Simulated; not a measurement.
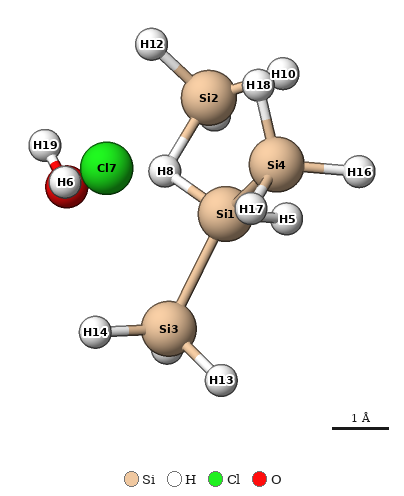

**Figure 1.** The structure as given in the input (ball-and-stick view, seen at a tilt; atoms are numbered from 1 in the order of the input).

## Si4H13ClO: geometry relaxation (part 1 of 5)

Si4H13ClO, computed with RKS PBE0-D4/def2-TZVP.

The geometry is a transition state displaced along its imaginary mode. The reaction was set up to form Si1–Cl7, H6–O9 and Si2–H8 and to break Si1–Si2, H6–Cl7 and H8–O9 (atoms counted from 1 in the order of the input); sticks are drawn by distance alone. Figures and captions count atoms from 1; the log counts them from 0 in places.

Input
```yaml
crystal:
  periodic: [false, false, false]
  atoms:
    - {symbol: Si, position_ang: [-0.688473, -0.055687, -0.325452]}
    - {symbol: Si, position_ang: [1.435663, 0.857999, -1.376320]}
    - {symbol: Si, position_ang: [-1.873484, 0.704053, 1.524500]}
    - {symbol: Si, position_ang: [-0.690013, -2.240938, -1.155801]}
    - {symbol: H, position_ang: [-1.185779, 0.883166, -1.428328]}
    - {symbol: H, position_ang: [1.343194, 0.359796, 1.803584]}
    - {symbol: Cl, position_ang: [0.907466, -1.534323, 1.406168]}
    - {symbol: H, position_ang: [0.671746, 0.809694, 0.036330]}
    - {symbol: O, position_ang: [1.383443, 1.242052, 1.640079]}
    - {symbol: H, position_ang: [1.032275, 0.116235, -2.621977]}
    - {symbol: H, position_ang: [1.322923, 2.324658, -1.600998]}
    - {symbol: H, position_ang: [2.743826, 0.426307, -0.907368]}
    - {symbol: H, position_ang: [-3.248726, 0.158316, 1.314812]}
    - {symbol: H, position_ang: [-1.321140, 0.254352, 2.806242]}
    - {symbol: H, position_ang: [-1.949412, 2.186792, 1.434285]}
    - {symbol: H, position_ang: [-1.558666, -2.258653, -2.376946]}
    - {symbol: H, position_ang: [-1.280514, -3.135632, -0.138156]}
    - {symbol: H, position_ang: [0.673978, -2.639328, -1.553860]}
    - {symbol: H, position_ang: [2.281790, 1.541341, 1.519108]}
basis:
  gaussian: {orbitals: def2-TZVP}
hamiltonian: {xc: pbe0, dispersion: d4}
relax: {f_tol: 0.005, max_steps: 200}
```

Run as:
```bash
dft run in.yaml --threads 4 --pin off --events-out ev --progress --plain --max-ram 46080MiB --backend cuda --devices 0, --max-vram 37GiB
```

The program's output
```
Functional definition: PBE0
  name "PBE0"
  cite "Adamo & Barone, J. Chem. Phys. 110, 6158 (1999) doi:10.1063/1.478522"
  cite "Perdew, Burke & Ernzerhof, Phys. Rev. Lett. 77, 3865 (1996) doi:10.1103/PhysRevLett.77.3865"
  parent pbe
  parameter a = 0.25
  parameter kappa = 0.804
  parameter beta = 0.06672455060314922
  exchange = (1 - a)*pbe_x(kappa = kappa, mu = beta*pi^2/3) + a*exact_x
  correlation = pbe_c(beta = beta)
2063 factors; their error is unknown
mean field evaluation 1: about -46267.8986 eV, gradient 5.3e1 eV
mean field evaluation 2: about -46258.4878 eV, gradient 8.7e1 eV
mean field evaluation 4: about -46272.5860 eV, gradient 3.8e0 eV
mean field evaluation 8: about -46272.6208 eV, gradient 4.7e-2 eV
mean field evaluation 16: about -46272.7926 eV, gradient 1.2e-4 eV
mean field -46272.79261250 eV, -1700.4937636839 hartree, gradient 4.8e-5 eV, S^2 0.000000; 0 other end points of the search recorded, 0 dependent functions left out
the calculation of the forces begins
reference -46272.79265884 eV, -1700.4937653871 hartree; 47, 47 occupied and 247, 247 virtual orbitals, 2063 factors
relax step   1: F+E_penalty+E_count = -46273.33218386 eV  Δ(F+E_penalty+E_count) = +0.000e0 eV  max|allowed force component| = 5.818e0 eV/Å  Δτ_max = 0.0000 Å  (28 SCF iters, accepted)
these checks for a lower state are left out or cut short: starts, cluster_reference, orbital_swaps, neighbouring_geometries, increment
2063 factors; their error is unknown
mean field -46273.19602264 eV, -1700.5085887332 hartree, gradient 1.6e-5 eV, S^2 0.000000; 0 other end points of the search recorded, 0 dependent functions left out
the calculation of the forces begins
reference -46273.19606875 eV, -1700.5085904276 hartree; 47, 47 occupied and 247, 247 virtual orbitals, 2063 factors
relax step   2: F+E_penalty+E_count = -46273.73441257 eV  Δ(F+E_penalty+E_count) = -4.022e-1 eV  max|allowed force component| = 1.245e0 eV/Å  Δτ_max = 0.1995 Å  (31 SCF iters, accepted)
[... from here on the SCF iterations and repeated set-up lines of each step are left out, up to the last step ...]
relax step   3: F+E_penalty+E_count = -46273.86722537 eV  Δ(F+E_penalty+E_count) = -1.328e-1 eV  max|allowed force component| = 6.172e-1 eV/Å  Δτ_max = 0.1938 Å  (31 SCF iters, accepted)
relax step   4: F+E_penalty+E_count = -46273.95319366 eV  Δ(F+E_penalty+E_count) = -8.597e-2 eV  max|allowed force component| = 1.290e0 eV/Å  Δτ_max = 0.1952 Å  (31 SCF iters, accepted)
relax step   5: F+E_penalty+E_count = -46273.88919085 eV  Δ(F+E_penalty+E_count) = +6.400e-2 eV  max|allowed force component| = 2.625e0 eV/Å  Δτ_max = 0.1925 Å  (37 SCF iters, rejected (line search))
relax step   6: F+E_penalty+E_count = -46274.03930872 eV  Δ(F+E_penalty+E_count) = -8.612e-2 eV  max|allowed force component| = 1.148e0 eV/Å  Δτ_max = 0.0962 Å  (31 SCF iters, accepted)
relax step   7: F+E_penalty+E_count = -46274.15950119 eV  Δ(F+E_penalty+E_count) = -1.202e-1 eV  max|allowed force component| = 4.999e-1 eV/Å  Δτ_max = 0.0975 Å  (31 SCF iters, accepted)
relax step   8: F+E_penalty+E_count = -46274.32008349 eV  Δ(F+E_penalty+E_count) = -1.606e-1 eV  max|allowed force component| = 6.865e-1 eV/Å  Δτ_max = 0.1464 Å  (31 SCF iters, accepted)
relax step   9: F+E_penalty+E_count = -46274.58610095 eV  Δ(F+E_penalty+E_count) = -2.660e-1 eV  max|allowed force component| = 1.371e0 eV/Å  Δτ_max = 0.1952 Å  (30 SCF iters, accepted)
relax step  10: F+E_penalty+E_count = -46274.87481018 eV  Δ(F+E_penalty+E_count) = -2.887e-1 eV  max|allowed force component| = 1.348e0 eV/Å  Δτ_max = 0.1953 Å  (29 SCF iters, accepted)
relax step  11: F+E_penalty+E_count = -46275.21236567 eV  Δ(F+E_penalty+E_count) = -3.376e-1 eV  max|allowed force component| = 3.262e-1 eV/Å  Δτ_max = 0.2000 Å  (29 SCF iters, accepted)
relax step  12: F+E_penalty+E_count = -46275.31583259 eV  Δ(F+E_penalty+E_count) = -1.035e-1 eV  max|allowed force component| = 6.749e-1 eV/Å  Δτ_max = 0.1998 Å  (30 SCF iters, accepted)
relax step  13: F+E_penalty+E_count = -46275.39599473 eV  Δ(F+E_penalty+E_count) = -8.016e-2 eV  max|allowed force component| = 3.300e-1 eV/Å  Δτ_max = 0.1998 Å  (30 SCF iters, accepted)
relax step  14: F+E_penalty+E_count = -46275.43613596 eV  Δ(F+E_penalty+E_count) = -4.014e-2 eV  max|allowed force component| = 4.356e-1 eV/Å  Δτ_max = 0.1900 Å  (29 SCF iters, accepted)
relax step  15: F+E_penalty+E_count = -46275.46173220 eV  Δ(F+E_penalty+E_count) = -2.560e-2 eV  max|allowed force component| = 2.847e-1 eV/Å  Δτ_max = 0.1752 Å  (29 SCF iters, accepted)
relax step  16: F+E_penalty+E_count = -46275.47813023 eV  Δ(F+E_penalty+E_count) = -1.640e-2 eV  max|allowed force component| = 2.128e-1 eV/Å  Δτ_max = 0.0983 Å  (30 SCF iters, accepted)
relax step  17: F+E_penalty+E_count = -46275.49050459 eV  Δ(F+E_penalty+E_count) = -1.237e-2 eV  max|allowed force component| = 8.545e-2 eV/Å  Δτ_max = 0.0550 Å  (30 SCF iters, accepted)
relax step  18: F+E_penalty+E_count = -46275.50137811 eV  Δ(F+E_penalty+E_count) = -1.087e-2 eV  max|allowed force component| = 5.442e-2 eV/Å  Δτ_max = 0.1838 Å  (28 SCF iters, accepted)
relax step  19: F+E_penalty+E_count = -46275.51036777 eV  Δ(F+E_penalty+E_count) = -8.990e-3 eV  max|allowed force component| = 4.706e-1 eV/Å  Δτ_max = 0.1950 Å  (28 SCF iters, accepted)
relax step  20: F+E_penalty+E_count = -46275.51865649 eV  Δ(F+E_penalty+E_count) = -8.289e-3 eV  max|allowed force component| = 3.758e-1 eV/Å  Δτ_max = 0.1086 Å  (29 SCF iters, accepted)
relax step  21: F+E_penalty+E_count = -46275.52839371 eV  Δ(F+E_penalty+E_count) = -9.737e-3 eV  max|allowed force component| = 3.894e-1 eV/Å  Δτ_max = 0.1618 Å  (28 SCF iters, accepted)
relax step  22: F+E_penalty+E_count = -46275.53249995 eV  Δ(F+E_penalty+E_count) = -4.106e-3 eV  max|allowed force component| = 8.591e-1 eV/Å  Δτ_max = 0.1295 Å  (28 SCF iters, accepted)
relax step  23: F+E_penalty+E_count = -46275.48680914 eV  Δ(F+E_penalty+E_count) = +4.569e-2 eV  max|allowed force component| = 2.064e0 eV/Å  Δτ_max = 0.1485 Å  (29 SCF iters, rejected (line search))
relax step  24: F+E_penalty+E_count = -46275.55022502 eV  Δ(F+E_penalty+E_count) = -1.773e-2 eV  max|allowed force component| = 2.605e-1 eV/Å  Δτ_max = 0.0742 Å  (30 SCF iters, accepted)
relax step  25: F+E_penalty+E_count = -46275.55706250 eV  Δ(F+E_penalty+E_count) = -6.837e-3 eV  max|allowed force component| = 6.428e-2 eV/Å  Δτ_max = 0.0995 Å  (30 SCF iters, accepted)
relax step  26: F+E_penalty+E_count = -46275.55702560 eV  Δ(F+E_penalty+E_count) = +3.691e-5 eV  max|allowed force component| = 6.322e-1 eV/Å  Δτ_max = 0.1167 Å  (28 SCF iters, rejected (line search))
relax step  27: F+E_penalty+E_count = -46275.56019939 eV  Δ(F+E_penalty+E_count) = -3.137e-3 eV  max|allowed force component| = 6.117e-2 eV/Å  Δτ_max = 0.0583 Å  (30 SCF iters, accepted)
relax step  28: F+E_penalty+E_count = -46275.56067896 eV  Δ(F+E_penalty+E_count) = -4.796e-4 eV  max|allowed force component| = 5.151e-1 eV/Å  Δτ_max = 0.0745 Å  (30 SCF iters, accepted)
relax step  29: F+E_penalty+E_count = -46275.56380823 eV  Δ(F+E_penalty+E_count) = -3.129e-3 eV  max|allowed force component| = 3.861e-1 eV/Å  Δτ_max = 0.0788 Å  (30 SCF iters, accepted)
relax step  30: F+E_penalty+E_count = -46275.56857982 eV  Δ(F+E_penalty+E_count) = -4.772e-3 eV  max|allowed force component| = 1.715e-1 eV/Å  Δτ_max = 0.1688 Å  (29 SCF iters, accepted)
relax step  31: F+E_penalty+E_count = -46275.57177089 eV  Δ(F+E_penalty+E_count) = -3.191e-3 eV  max|allowed force component| = 1.099e-1 eV/Å  Δτ_max = 0.0796 Å  (30 SCF iters, accepted)
relax step  32: F+E_penalty+E_count = -46275.44794229 eV  Δ(F+E_penalty+E_count) = +1.238e-1 eV  max|allowed force component| = 2.101e0 eV/Å  Δτ_max = 0.1954 Å  (36 SCF iters, rejected (line search))
relax step  33: F+E_penalty+E_count = -46275.57691407 eV  Δ(F+E_penalty+E_count) = -5.143e-3 eV  max|allowed force component| = 1.674e-1 eV/Å  Δτ_max = 0.0977 Å  (28 SCF iters, accepted)
relax step  34: F+E_penalty+E_count = -46275.58124368 eV  Δ(F+E_penalty+E_count) = -4.330e-3 eV  max|allowed force component| = 2.798e-2 eV/Å  Δτ_max = 0.1000 Å  (29 SCF iters, accepted)
relax step  35: F+E_penalty+E_count = -46275.57827204 eV  Δ(F+E_penalty+E_count) = +2.972e-3 eV  max|allowed force component| = 7.028e-1 eV/Å  Δτ_max = 0.1463 Å  (28 SCF iters, rejected (line search))
relax step  36: F+E_penalty+E_count = -46275.58423014 eV  Δ(F+E_penalty+E_count) = -2.986e-3 eV  max|allowed force component| = 6.180e-2 eV/Å  Δτ_max = 0.0713 Å  (30 SCF iters, accepted)
relax step  37: F+E_penalty+E_count = -46275.58684091 eV  Δ(F+E_penalty+E_count) = -2.611e-3 eV  max|allowed force component| = 1.752e-1 eV/Å  Δτ_max = 0.0749 Å  (30 SCF iters, accepted)
relax step  38: F+E_penalty+E_count = -46275.59054186 eV  Δ(F+E_penalty+E_count) = -3.701e-3 eV  max|allowed force component| = 3.440e-1 eV/Å  Δτ_max = 0.1097 Å  (30 SCF iters, accepted)
relax step  39: F+E_penalty+E_count = -46275.59305877 eV  Δ(F+E_penalty+E_count) = -2.517e-3 eV  max|allowed force component| = 5.553e-1 eV/Å  Δτ_max = 0.1605 Å  (30 SCF iters, accepted)
relax step  40: F+E_penalty+E_count = -46275.59724698 eV  Δ(F+E_penalty+E_count) = -4.188e-3 eV  max|allowed force component| = 6.198e-1 eV/Å  Δτ_max = 0.1374 Å  (30 SCF iters, accepted)
relax step  41: F+E_penalty+E_count = -46275.60712374 eV  Δ(F+E_penalty+E_count) = -9.877e-3 eV  max|allowed force component| = 2.844e-1 eV/Å  Δτ_max = 0.0670 Å  (30 SCF iters, accepted)
relax step  42: F+E_penalty+E_count = -46275.60773982 eV  Δ(F+E_penalty+E_count) = -6.161e-4 eV  max|allowed force component| = 2.682e-1 eV/Å  Δτ_max = 0.0148 Å  (31 SCF iters, accepted)
relax step  43: F+E_penalty+E_count = -46275.61237424 eV  Δ(F+E_penalty+E_count) = -4.634e-3 eV  max|allowed force component| = 4.972e-1 eV/Å  Δτ_max = 0.1785 Å  (29 SCF iters, accepted)
relax step  44: F+E_penalty+E_count = -46275.61479427 eV  Δ(F+E_penalty+E_count) = -2.420e-3 eV  max|allowed force component| = 3.937e-1 eV/Å  Δτ_max = 0.0597 Å  (30 SCF iters, accepted)
relax step  45: F+E_penalty+E_count = -46275.61876237 eV  Δ(F+E_penalty+E_count) = -3.968e-3 eV  max|allowed force component| = 5.582e-2 eV/Å  Δτ_max = 0.0468 Å  (31 SCF iters, accepted)
relax step  46: F+E_penalty+E_count = -46275.61990338 eV  Δ(F+E_penalty+E_count) = -1.141e-3 eV  max|allowed force component| = 4.374e-2 eV/Å  Δτ_max = 0.0515 Å  (31 SCF iters, accepted)
relax step  47: F+E_penalty+E_count = -46275.62028769 eV  Δ(F+E_penalty+E_count) = -3.843e-4 eV  max|allowed force component| = 1.030e-1 eV/Å  Δτ_max = 0.0332 Å  (31 SCF iters, accepted)
relax step  48: F+E_penalty+E_count = -46275.62082906 eV  Δ(F+E_penalty+E_count) = -5.414e-4 eV  max|allowed force component| = 3.811e-2 eV/Å  Δτ_max = 0.0256 Å  (31 SCF iters, accepted)
relax step  49: F+E_penalty+E_count = -46275.62113002 eV  Δ(F+E_penalty+E_count) = -3.010e-4 eV  max|allowed force component| = 2.352e-2 eV/Å  Δτ_max = 0.0338 Å  (31 SCF iters, accepted)
relax step  50: F+E_penalty+E_count = -46275.62139419 eV  Δ(F+E_penalty+E_count) = -2.642e-4 eV  max|allowed force component| = 2.487e-2 eV/Å  Δτ_max = 0.0518 Å  (30 SCF iters, accepted)
relax step  51: F+E_penalty+E_count = -46275.62157964 eV  Δ(F+E_penalty+E_count) = -1.855e-4 eV  max|allowed force component| = 2.302e-2 eV/Å  Δτ_max = 0.0354 Å  (31 SCF iters, accepted)
relax step  52: F+E_penalty+E_count = -46275.62184230 eV  Δ(F+E_penalty+E_count) = -2.627e-4 eV  max|allowed force component| = 3.920e-2 eV/Å  Δτ_max = 0.0319 Å  (31 SCF iters, accepted)
relax step  53: F+E_penalty+E_count = -46275.62230183 eV  Δ(F+E_penalty+E_count) = -4.595e-4 eV  max|allowed force component| = 6.373e-2 eV/Å  Δτ_max = 0.0716 Å  (30 SCF iters, accepted)
relax step  54: F+E_penalty+E_count = -46275.62194078 eV  Δ(F+E_penalty+E_count) = +3.610e-4 eV  max|allowed force component| = 1.182e-1 eV/Å  Δτ_max = 0.1008 Å  (30 SCF iters, rejected (line search))
relax step  55: F+E_penalty+E_count = -46275.62318370 eV  Δ(F+E_penalty+E_count) = -8.819e-4 eV  max|allowed force component| = 5.288e-2 eV/Å  Δτ_max = 0.0497 Å  (30 SCF iters, accepted)
relax step  56: F+E_penalty+E_count = -46275.62444371 eV  Δ(F+E_penalty+E_count) = -1.260e-3 eV  max|allowed force component| = 6.489e-2 eV/Å  Δτ_max = 0.0981 Å  (30 SCF iters, accepted)
relax step  57: F+E_penalty+E_count = -46275.62539859 eV  Δ(F+E_penalty+E_count) = -9.549e-4 eV  max|allowed force component| = 9.417e-2 eV/Å  Δτ_max = 0.1066 Å  (30 SCF iters, accepted)
relax step  58: F+E_penalty+E_count = -46275.62626488 eV  Δ(F+E_penalty+E_count) = -8.663e-4 eV  max|allowed force component| = 8.706e-2 eV/Å  Δτ_max = 0.0130 Å  (31 SCF iters, accepted)
relax step  59: F+E_penalty+E_count = -46275.62765814 eV  Δ(F+E_penalty+E_count) = -1.393e-3 eV  max|allowed force component| = 5.558e-2 eV/Å  Δτ_max = 0.0298 Å  (31 SCF iters, accepted)
relax step  60: F+E_penalty+E_count = -46275.63037783 eV  Δ(F+E_penalty+E_count) = -2.720e-3 eV  max|allowed force component| = 8.016e-2 eV/Å  Δτ_max = 0.1432 Å  (28 SCF iters, accepted)
relax step  61: F+E_penalty+E_count = -46275.63063702 eV  Δ(F+E_penalty+E_count) = -2.592e-4 eV  max|allowed force component| = 1.888e-1 eV/Å  Δτ_max = 0.1857 Å  (28 SCF iters, accepted)
relax step  62: F+E_penalty+E_count = -46275.63256141 eV  Δ(F+E_penalty+E_count) = -1.924e-3 eV  max|allowed force component| = 9.361e-2 eV/Å  Δτ_max = 0.0423 Å  (31 SCF iters, accepted)
relax step  63: F+E_penalty+E_count = -46275.63352440 eV  Δ(F+E_penalty+E_count) = -9.630e-4 eV  max|allowed force component| = 6.034e-2 eV/Å  Δτ_max = 0.0209 Å  (31 SCF iters, accepted)
relax step  64: F+E_penalty+E_count = -46275.63372229 eV  Δ(F+E_penalty+E_count) = -1.979e-4 eV  max|allowed force component| = 2.270e-2 eV/Å  Δτ_max = 0.0224 Å  (32 SCF iters, accepted)
relax step  65: F+E_penalty+E_count = -46275.63481637 eV  Δ(F+E_penalty+E_count) = -1.094e-3 eV  max|allowed force component| = 2.642e-2 eV/Å  Δτ_max = 0.0735 Å  (30 SCF iters, accepted)
relax step  66: F+E_penalty+E_count = -46275.63555842 eV  Δ(F+E_penalty+E_count) = -7.420e-4 eV  max|allowed force component| = 9.292e-2 eV/Å  Δτ_max = 0.1088 Å  (30 SCF iters, accepted)
relax step  67: F+E_penalty+E_count = -46275.63606552 eV  Δ(F+E_penalty+E_count) = -5.071e-4 eV  max|allowed force component| = 6.266e-2 eV/Å  Δτ_max = 0.0124 Å  (31 SCF iters, accepted)
relax step  68: F+E_penalty+E_count = -46275.63665649 eV  Δ(F+E_penalty+E_count) = -5.910e-4 eV  max|allowed force component| = 3.037e-2 eV/Å  Δτ_max = 0.0355 Å  (32 SCF iters, accepted)
relax step  69: F+E_penalty+E_count = -46275.63710129 eV  Δ(F+E_penalty+E_count) = -4.448e-4 eV  max|allowed force component| = 3.328e-2 eV/Å  Δτ_max = 0.0695 Å  (30 SCF iters, accepted)
relax step  70: F+E_penalty+E_count = -46275.63734458 eV  Δ(F+E_penalty+E_count) = -2.433e-4 eV  max|allowed force component| = 5.367e-2 eV/Å  Δτ_max = 0.0683 Å  (30 SCF iters, accepted)
relax step  71: F+E_penalty+E_count = -46275.63759875 eV  Δ(F+E_penalty+E_count) = -2.542e-4 eV  max|allowed force component| = 4.408e-2 eV/Å  Δτ_max = 0.0179 Å  (31 SCF iters, accepted)
relax step  72: F+E_penalty+E_count = -46275.63792520 eV  Δ(F+E_penalty+E_count) = -3.264e-4 eV  max|allowed force component| = 2.126e-2 eV/Å  Δτ_max = 0.0277 Å  (31 SCF iters, accepted)
relax step  73: F+E_penalty+E_count = -46275.63831090 eV  Δ(F+E_penalty+E_count) = -3.857e-4 eV  max|allowed force component| = 4.185e-2 eV/Å  Δτ_max = 0.0701 Å  (30 SCF iters, accepted)
relax step  74: F+E_penalty+E_count = -46275.63859917 eV  Δ(F+E_penalty+E_count) = -2.883e-4 eV  max|allowed force component| = 3.945e-2 eV/Å  Δτ_max = 0.0301 Å  (31 SCF iters, accepted)
relax step  75: F+E_penalty+E_count = -46275.63869165 eV  Δ(F+E_penalty+E_count) = -9.247e-5 eV  max|allowed force component| = 8.877e-2 eV/Å  Δτ_max = 0.0889 Å  (30 SCF iters, accepted)
relax step  76: F+E_penalty+E_count = -46275.63917106 eV  Δ(F+E_penalty+E_count) = -4.794e-4 eV  max|allowed force component| = 6.143e-2 eV/Å  Δτ_max = 0.0135 Å  (31 SCF iters, accepted)
relax step  77: F+E_penalty+E_count = -46275.63934576 eV  Δ(F+E_penalty+E_count) = -1.747e-4 eV  max|allowed force component| = 3.180e-2 eV/Å  Δτ_max = 0.0190 Å  (31 SCF iters, accepted)
```

Timing: the PBE0-D4/def2-TZVP run behind this (19 atoms in its input) took 3.9 min of wall time on one NVIDIA H100 GPU, with 4 threads of AMD EPYC 7R13. The host and GPU were shared, so the time is rough. The program was a development build.
